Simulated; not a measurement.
## C₆H₄OTi: single-point calculation

System: C₆H₄OTi.
Method: RKS r2SCAN/ANO-RCC-VTZP.

Some settings of this run were made unusual or wrong on purpose. The geometry comes from this level: PBE0-D4/def2-TZVP. Figures and captions count atoms from 1; the log counts them from 0 in places.

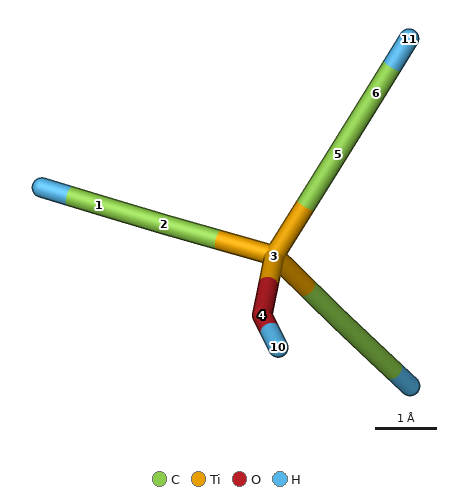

**Figure 1.** The input geometry (stick view, seen at a tilt; atoms are numbered from 1 in the order of the input). Sticks mark near contacts. Bond lengths as drawn: C–C 1.22 Å, C–H 1.07 Å, C–Ti 2.02 Å, H–O 0.96 Å and O–Ti 1.74 Å.

### Input file
```yaml
crystal:
  periodic: [false, false, false]
  atoms:
    - {symbol: C, position_ang: [-0.830181, 0.913781, 2.902940]}
    - {symbol: C, position_ang: [-0.366223, 0.685324, 1.802975]}
    - {symbol: Ti, position_ang: [0.374055, 0.275954, -0.033382]}
    - {symbol: O, position_ang: [1.783942, 1.253104, -0.344582]}
    - {symbol: C, position_ang: [-1.030356, 0.656413, -1.436545]}
    - {symbol: C, position_ang: [-1.891424, 0.864237, -2.269178]}
    - {symbol: C, position_ang: [0.873164, -1.679461, -0.148279]}
    - {symbol: C, position_ang: [1.145615, -2.862418, -0.213888]}
    - {symbol: H, position_ang: [-1.242441, 1.109686, 3.867424]}
    - {symbol: H, position_ang: [2.536158, 1.588641, -0.829525]}
    - {symbol: H, position_ang: [-2.652553, 1.042256, -2.995596]}
    - {symbol: H, position_ang: [1.377343, -3.902619, -0.268465]}
basis:
  gaussian: {orbitals: ANO-RCC-VTZP, final_grid: {core_spheres: 1, valence_spheres: 1, degree: 5}}
hamiltonian: {xc: {name: r2SCAN}}
output: {forces: true}
```

Machine: 4 threads of Arm Neoverse V1, 23 GiB of memory available, shared host.

Run as:
```bash
dft run in.yaml --threads 4 --pin off --events-out ev --progress --plain --max-ram 11315MiB
```

### What the program printed
```
Functional definition: r2SCAN
  name "r2SCAN"
  cite "Furness, Kaplan, Ning, Perdew & Sun, J. Phys. Chem. Lett. 11, 8208 (2020) doi:10.1021/acs.jpclett.0c02405"
  cite "Furness, Kaplan, Ning, Perdew & Sun, J. Phys. Chem. Lett. 11, 9248 (2020) doi:10.1021/acs.jpclett.0c03077"
  parent r2scan
  parameter k0 = 0.174
  parameter k1 = 0.065
  parameter a1 = 4.9479
  exchange = r2scan_x(k0 = k0, k1 = k1, a1 = a1)
  correlation = r2scan_c
2185 factors; their error is unknown
mean field evaluation 1: about -31543.4345 eV, gradient 1.0e2 eV
mean field evaluation 2: about -31043.6544 eV, gradient 5.6e2 eV
mean field evaluation 4: about -31536.8770 eV, gradient 1.2e2 eV
mean field evaluation 8: about -31566.4343 eV, gradient 2.8e-1 eV
mean field evaluation 16: about -31554.6175 eV, gradient 3.4e-1 eV
a density is far from that of the atoms, so the factors are made again for it
2230 factors; integrals over basis functions are off by at most 7.2e-4 eV
mean field -31554.61786623 eV, -1159.6108180956 hartree, gradient 2.5e-5 eV, S^2 0.000000; 0 other end points of the search recorded, 0 dependent functions left out
the calculation of the forces begins
reference -31554.61787434 eV, -1159.6108183937 hartree; 35, 35 occupied and 290, 290 virtual orbitals, 2230 factors
Total energy: -31554.61787434 eV, -1159.6108183937 hartree
Relativity: scalar
Atom 0 at    -0.830181     0.913781     2.902940 Å, force     6.685782    -7.590414   -23.636810 eV/Å
Atom 1 at    -0.366223     0.685324     1.802975 Å, force    -6.047450     7.669599    22.846420 eV/Å
Atom 2 at     0.374055     0.275954    -0.033382 Å, force    -1.697557    -0.790330     1.115772 eV/Å
Atom 3 at     1.783942     1.253104    -0.344582 Å, force     3.467992     0.019917    -5.013478 eV/Å
Atom 4 at    -1.030356     0.656413    -1.436545 Å, force   -16.483036     0.331253   -14.559323 eV/Å
Atom 5 at    -1.891424     0.864237    -2.269178 Å, force    17.060011    -0.664362    14.032790 eV/Å
Atom 6 at     0.873164    -1.679461    -0.148279 Å, force     1.551176   -21.790796    -2.354630 eV/Å
Atom 7 at     1.145615    -2.862418    -0.213888 Å, force    -1.400425    21.983635     1.535727 eV/Å
Atom 8 at    -1.242441     1.109686     3.867424 Å, force     4.240300    -0.665496    -7.472476 eV/Å
Atom 9 at     2.536158     1.588641    -0.829525 Å, force    -9.454746    -3.874655     6.835776 eV/Å
Atom 10 at    -2.652553     1.042256    -2.995596 Å, force     5.274618    -2.512115     6.203135 eV/Å
Atom 11 at     1.377343    -3.902619    -0.268465 Å, force    -3.196665     7.883764     0.467097 eV/Å
Dipole moment:     0.163111     0.108650    -0.039381 e Å
```

### Outcome

```tsv
quantity	value
outcome	converged
total energy	−31554.6179 eV
SCF solution under orbital rotations	stable
largest force (length of the vector)	25.710 eV/Å
dipole moment	0.96 D
wall time	81 s (CPU time 5.2 min)
peak memory	1.9 GiB
```

### What went wrong

A setting was made wrong on purpose: grid. The run converged all the same; its numbers are those of the faulty input and shouldn't be used.
